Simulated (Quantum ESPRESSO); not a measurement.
## Collinear magnetic orders of CoTe2 (Mattagamite) with Quantum ESPRESSO

Does CoTe2 (Mattagamite) prefer parallel or opposed moments, or none?

Method: PBE with U = 2.1 eV on Co d (ortho-atomic projectors); plane waves with GBRV 1.5 PBE potentials, no spin-orbit coupling, in Quantum ESPRESSO 7.5.

The database entry behind the starting cell is an old determination (1938), so it need not match the best structure at ambient conditions.

## Step 1: The starting structure

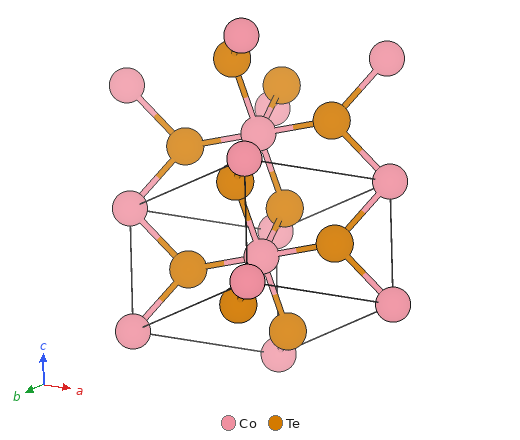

The cell as given, from a free direction (cobalt pink, tellurium orange). 1×1×2 cells are drawn. Some periodic images of atoms are drawn too.

The cell comes from the Crystallography Open Database.

## Step 2: Start 1: ferro ++

The signs are those of the starting moments on the seeded atoms, the atoms that are given a moment.

File pw.in:

```
&CONTROL
  calculation = 'scf'
  prefix = 'pwscf'
  outdir = './tmp'
  pseudo_dir = './pseudo'
  disk_io = 'nowf'
  tprnfor = .true.
  tstress = .true.
/
&SYSTEM
  ibrav = 0
  nat = 6
  ntyp = 2
  ecutwfc = 40
  ecutrho = 280
  nbnd = 42
  occupations = 'smearing'
  smearing = 'fd'
  degauss = 0.00734986
  nspin = 2
  starting_magnetization(1) = 0.1765
  starting_magnetization(2) = 0
/
&ELECTRONS
  conv_thr = 1.2d-08
  electron_maxstep = 150
  mixing_beta = 0.3
/
ATOMIC_SPECIES
Co     58.9332 co_pbe_v1.2.uspp.F.UPF
Te    127.6000 te_pbe_v1.uspp.F.UPF
CELL_PARAMETERS angstrom
   5.3010000000    0.0000000000    0.0000000000
   0.0000000000    6.2980000000    0.0000000000
   0.0000000000    0.0000000000    3.8820000000
ATOMIC_POSITIONS crystal
Co      0.0000000000    0.0000000000    0.0000000000
Co      0.5000000000    0.5000000000    0.5000000000
Te      0.2200000000    0.3600000000    0.0000000000
Te      0.2800000000    0.8600000000    0.5000000000
Te      0.7800000000    0.6400000000    0.0000000000
Te      0.7200000000    0.1400000000    0.5000000000
K_POINTS automatic
6 6 6 0 0 0
HUBBARD {ortho-atomic}
U Co-3d 2.1000
```

The run is started by

```sh
$ OMP_NUM_THREADS=1 mpirun -n 4 pw.x -nk 4 -in pw.in > pw.out
```

Output:

```text
Program PWSCF v.7.5 starts

     Message from routine setup:
     using ibrav=0 with symmetry is DISCOURAGED, use correct ibrav instead

     K-points division:     npool     =       4
     Subspace diagonalization in iterative solution of the eigenvalue problem:

     G-vector sticks info
     --------------------
     sticks:   dense  smooth     PW     G-vecs:    dense   smooth      PW
     Sum        2655    1519    453                69181    29823    4873

     Using Slab Decomposition

     bravais-lattice index     =            0
     lattice parameter (alat)  =      10.0174  a.u.
     unit-cell volume          =     874.6063 (a.u.)^3
     number of atoms/cell      =            6
     number of atomic types    =            2
     number of electrons       =        58.00
     number of Kohn-Sham states=           42
     kinetic-energy cutoff     =      40.0000  Ry
     charge density cutoff     =     280.0000  Ry
     scf convergence threshold =      1.2E-08
     mixing beta               =       0.3000
     number of iterations used =            8  plain     mixing
     Exchange-correlation= SLA  PW   PBE  PBE
                           (   1   4   3   4   0   0   0)
     Hubbard projectors: ortho-atomic
     Hubbard parameters of DFT+U (Dudarev formulation) in eV:
     U(Co-3d) =  2.1000

     Internal variables: lda_plus_u =T, lda_plus_u_kind = 0

     Internal variables: orbital_resolved =F, hub_pot_fix =F, apply_U = F

     celldm(1)=  10.017438  celldm(2)=   0.000000  celldm(3)=   0.000000
     celldm(4)=   0.000000  celldm(5)=   0.000000  celldm(6)=   0.000000

     crystal axes: (cart. coord. in units of alat)
               a(1) = (   1.000000   0.000000   0.000000 )
               a(2) = (   0.000000   1.188078   0.000000 )
               a(3) = (   0.000000   0.000000   0.732315 )

     reciprocal axes: (cart. coord. in units 2 pi/alat)
               b(1) = (  1.000000  0.000000  0.000000 )
               b(2) = (  0.000000  0.841696  0.000000 )
               b(3) = (  0.000000  0.000000  1.365533 )

     PseudoPot. # 1 for Co read from file:
     co_pbe_v1.2.uspp.F.UPF
     Pseudo is Ultrasoft + core correction, Zval = 17.0
     Generated by new atomic code, or converted to UPF format
     Using radial grid of  863 points,  6 beta functions with:
                l(1) =   0
                l(2) =   0
                l(3) =   1
                l(4) =   1
                l(5) =   2
                l(6) =   2
     Q(r) pseudized with  8 coefficients,  rinner =    1.200   1.200   1.200
                                                       1.200   1.200

     PseudoPot. # 2 for Te read from file:
     te_pbe_v1.uspp.F.UPF
     Pseudo is Ultrasoft + core correction, Zval =  6.0
     Generated by new atomic code, or converted to UPF format
     Using radial grid of  891 points,  5 beta functions with:
                l(1) =   0
                l(2) =   0
                l(3) =   1
                l(4) =   1
                l(5) =   2
     Q(r) pseudized with  6 coefficients,  rinner =    1.800   1.800   1.800
                                                       1.800   1.800

     atomic species   valence    mass     pseudopotential
     Co               17.00    58.93320     Co( 1.00)
     Te                6.00   127.60000     Te( 1.00)

     Starting magnetic structure
     atomic species   magnetization
     Co              0.176
     Te              0.000

      8 Sym. Ops., with inversion, found ( 4 have fractional translation)

   Cartesian axes

     site n.     atom                  positions (alat units)
         1        Co     tau(   1) = (   0.0000000   0.0000000   0.0000000  )
         2        Co     tau(   2) = (   0.5000000   0.5940389   0.3661573  )
         3        Te     tau(   3) = (   0.2200000   0.4277080   0.0000000  )
         4        Te     tau(   4) = (   0.2800000   1.0217468   0.3661573  )
         5        Te     tau(   5) = (   0.7800000   0.7603697   0.0000000  )
         6        Te     tau(   6) = (   0.7200000   0.1663309   0.3661573  )

     number of k points=    64  Fermi-Dirac smearing, width (Ry)=  0.0073
                       cart. coord. in units 2pi/alat
        k(    1) = (   0.0000000   0.0000000   0.0000000), wk =   0.0046296
        k(    2) = (   0.0000000   0.0000000   0.2275889), wk =   0.0092593
        k(    3) = (   0.0000000   0.0000000   0.4551777), wk =   0.0092593
        k(    4) = (   0.0000000   0.0000000  -0.6827666), wk =   0.0046296
        k(    5) = (   0.0000000   0.1402826   0.0000000), wk =   0.0092593
        [... 59 further k-points ...]

     Dense  grid:    69181 G-vectors     FFT dimensions: (  54,  64,  40)

     Smooth grid:    29823 G-vectors     FFT dimensions: (  48,  48,  30)

     Check: negative core charge=   -0.000006
     Generating pointlists ...
     new r_m :   0.1984 (alat units)  1.9875 (a.u.) for type    1
     new r_m :   0.1984 (alat units)  1.9875 (a.u.) for type    2

     Initial potential from superposition of free atoms

     starting charge      55.9991, renormalised to      58.0000

     STARTING HUBBARD OCCUPATIONS:

     =================== HUBBARD OCCUPATIONS ===================
     ------------------------ ATOM    1 ------------------------
     Tr[ns(  1)] (up, down, total) =   5.00000  2.00000  7.00000
     Atomic magnetic moment for atom   1 =   3.00000
     [... lines left out ...]
     ------------------------ ATOM    2 ------------------------
     Tr[ns(  2)] (up, down, total) =   5.00000  2.00000  7.00000
     Atomic magnetic moment for atom   2 =   3.00000
     [... lines left out ...]
     Number of occupied Hubbard levels =   14.0000

     Atomic wfc used for Hubbard projectors are orthogonalized

     Starting wfcs are   42 randomized atomic wfcs

     Self-consistent Calculation

     iteration #  1     ecut=    40.00 Ry     beta= 0.30
     Davidson diagonalization with overlap
     ethr =  1.00E-02,  avg # of iterations =  5.2

     =================== HUBBARD OCCUPATIONS ===================
     ------------------------ ATOM    1 ------------------------
     Tr[ns(  1)] (up, down, total) =   4.17169  0.76407  4.93577
     Atomic magnetic moment for atom   1 =   3.40762
     [... lines left out ...]
     ------------------------ ATOM    2 ------------------------
     Tr[ns(  2)] (up, down, total) =   4.17169  0.76407  4.93577
     Atomic magnetic moment for atom   2 =   3.40762
     [... lines left out ...]
     Number of occupied Hubbard levels =    9.8715

     total energy              =    -696.86554684 Ry
     estimated scf accuracy    <      16.05425131 Ry

     total magnetization       =     7.02 Bohr mag/cell
     absolute magnetization    =     7.14 Bohr mag/cell

     iteration #  2     ecut=    40.00 Ry     beta= 0.30
     Davidson diagonalization with overlap
     ethr =  1.00E-02,  avg # of iterations =  3.0

     total energy              =    -701.63063101 Ry
     estimated scf accuracy    <      24.62793990 Ry

     total magnetization       =     0.34 Bohr mag/cell
     absolute magnetization    =     0.39 Bohr mag/cell

     iteration #  3     ecut=    40.00 Ry     beta= 0.30
     Davidson diagonalization with overlap
     ethr =  1.00E-02,  avg # of iterations =  2.0

     total energy              =    -702.73750335 Ry
     estimated scf accuracy    <       2.74628196 Ry

     total magnetization       =     1.76 Bohr mag/cell
     absolute magnetization    =     2.35 Bohr mag/cell

     [... further iterations left out ...]

     iteration # 23     ecut=    40.00 Ry     beta= 0.30
     Davidson diagonalization with overlap
     ethr =  9.28E-10,  avg # of iterations =  2.5

     total energy              =    -702.83215973 Ry
     estimated scf accuracy    <       0.00000021 Ry

     total magnetization       =     1.99 Bohr mag/cell
     absolute magnetization    =     2.69 Bohr mag/cell

     iteration # 24     ecut=    40.00 Ry     beta= 0.30
     Davidson diagonalization with overlap
     ethr =  3.59E-10,  avg # of iterations =  1.6

     total energy              =    -702.83215979 Ry
     estimated scf accuracy    <       0.00000008 Ry

     total magnetization       =     1.99 Bohr mag/cell
     absolute magnetization    =     2.69 Bohr mag/cell

     iteration # 25     ecut=    40.00 Ry     beta= 0.30
     Davidson diagonalization with overlap
     ethr =  1.33E-10,  avg # of iterations =  2.0

     total energy              =    -702.83215983 Ry
     estimated scf accuracy    <       0.00000002 Ry

     total magnetization       =     1.99 Bohr mag/cell
     absolute magnetization    =     2.69 Bohr mag/cell

     iteration # 26     ecut=    40.00 Ry     beta= 0.30
     Davidson diagonalization with overlap
     ethr =  2.74E-11,  avg # of iterations =  2.0

     Magnetic moment per site  (integrated on atomic sphere of radius R)
     atom   1 (R=0.198)  charge= 15.7821  magn=  1.1125
     atom   2 (R=0.198)  charge= 15.7821  magn=  1.1125
     atom   3 (R=0.198)  charge=  2.7176  magn= -0.0248
     atom   4 (R=0.198)  charge=  2.7176  magn= -0.0248
     atom   5 (R=0.198)  charge=  2.7176  magn= -0.0248
     atom   6 (R=0.198)  charge=  2.7176  magn= -0.0248

     End of self-consistent calculation

     =================== HUBBARD OCCUPATIONS ===================
     ------------------------ ATOM    1 ------------------------
     Tr[ns(  1)] (up, down, total) =   4.52555  3.42457  7.95012
     Atomic magnetic moment for atom   1 =   1.10098
     [... lines left out ...]
     ------------------------ ATOM    2 ------------------------
     Tr[ns(  2)] (up, down, total) =   4.52555  3.42457  7.95012
     Atomic magnetic moment for atom   2 =   1.10098
     [... lines left out ...]
     Number of occupied Hubbard levels =   15.9002

     Number of k-points >= 100: set verbosity='high' to print the bands.

     the Fermi energy is    10.6303 ev

!    total energy              =    -702.83215983 Ry
     estimated scf accuracy    <          6.8E-09 Ry
     smearing contrib. (-TS)   =      -0.00511368 Ry
     internal energy E=F+TS    =    -702.82704615 Ry

     The total energy is F=E-TS. E is the sum of the following terms:
     one-electron contribution =    -537.93048378 Ry
     hartree contribution      =     296.40097825 Ry
     xc contribution           =    -123.54625103 Ry
     ewald contribution        =    -337.92943714 Ry
     Hubbard energy            =       0.17814755 Ry

     total magnetization       =     1.99 Bohr mag/cell
     absolute magnetization    =     2.69 Bohr mag/cell

     convergence has been achieved in  26 iterations

     Forces acting on atoms (cartesian axes, Ry/au):

     atom    1 type  1   force =     0.00000000    0.00000000    0.00000000
     atom    2 type  1   force =     0.00000000    0.00000000   -0.00000000
     atom    3 type  2   force =     0.00071284    0.00767738    0.00000000
     atom    4 type  2   force =    -0.00071284    0.00767738   -0.00000000
     atom    5 type  2   force =    -0.00071284   -0.00767738    0.00000000
     atom    6 type  2   force =     0.00071284   -0.00767738   -0.00000000

     Total force =     0.015421     Total SCF correction =     0.000029

     Computing stress (Cartesian axis) and pressure

          total   stress  (Ry/bohr**3)                   (kbar)     P=       46.16
   0.00025387   0.00000000   0.00000000           37.35        0.00        0.00
   0.00000000   0.00034524   0.00000000            0.00       50.79        0.00
   0.00000000   0.00000000   0.00034231            0.00        0.00       50.36

=------------------------------------------------------------------------------=
   JOB DONE.
=------------------------------------------------------------------------------=
```

Elapsed: 3.6 min, on 4 MPI ranks of Arm Neoverse V2, shared host; peak memory 1 GiB; 14 min of CPU time.

Spin moment in the atom's sphere by atom:

| atom | spin moment in the atom's sphere (μB) |
| --- | --- |
| Co1 | 1.11 |
| Co2 | 1.11 |
| Te3 | -0.02 |
| Te4 | -0.02 |
| Te5 | -0.02 |
| Te6 | -0.02 |

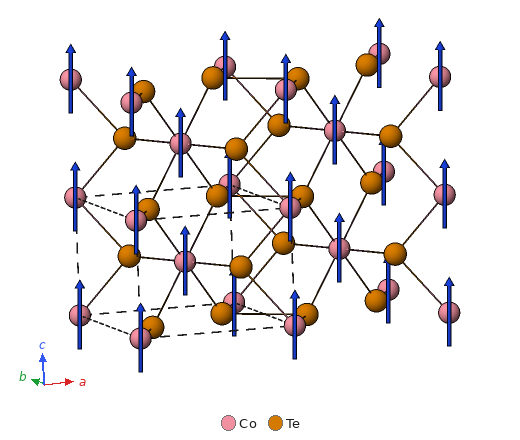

Spin moment in the atom's sphere as arrows, the longest 1.11 μB. Up and down stand for the sign. Arrows give size and sign along the axis of quantisation, drawn up and down the page. 2×1×2 cells are drawn. Some periodic images of atoms are drawn too.

Numbers from this step:

```yaml
smearing_term_ts: 0.06958 eV
pressure: 4.616 GPa
magnetization: 1.989 μB
absolute_magnetization: 2.685 μB
final_state: ferromagnetic
```

(Continued in part 2 of 2.)

[Logs and program files are shortened in this print: banners, set-up blocks, solver, clock and traceback lines can be left out without a mark of their own.]

[Logs are printed without paths, hosts, clocks, repeated set-up lines and the standing remarks that a program may print on its own settings, such as how far it seeks lower states.]

[Hosts, paths, dates, database ids (printed as entryN), source tags and the programs' standing remarks are cut or masked in the printed files.]

[Where a cell is said to come from a database of computed structures, the database is the Materials Project.]
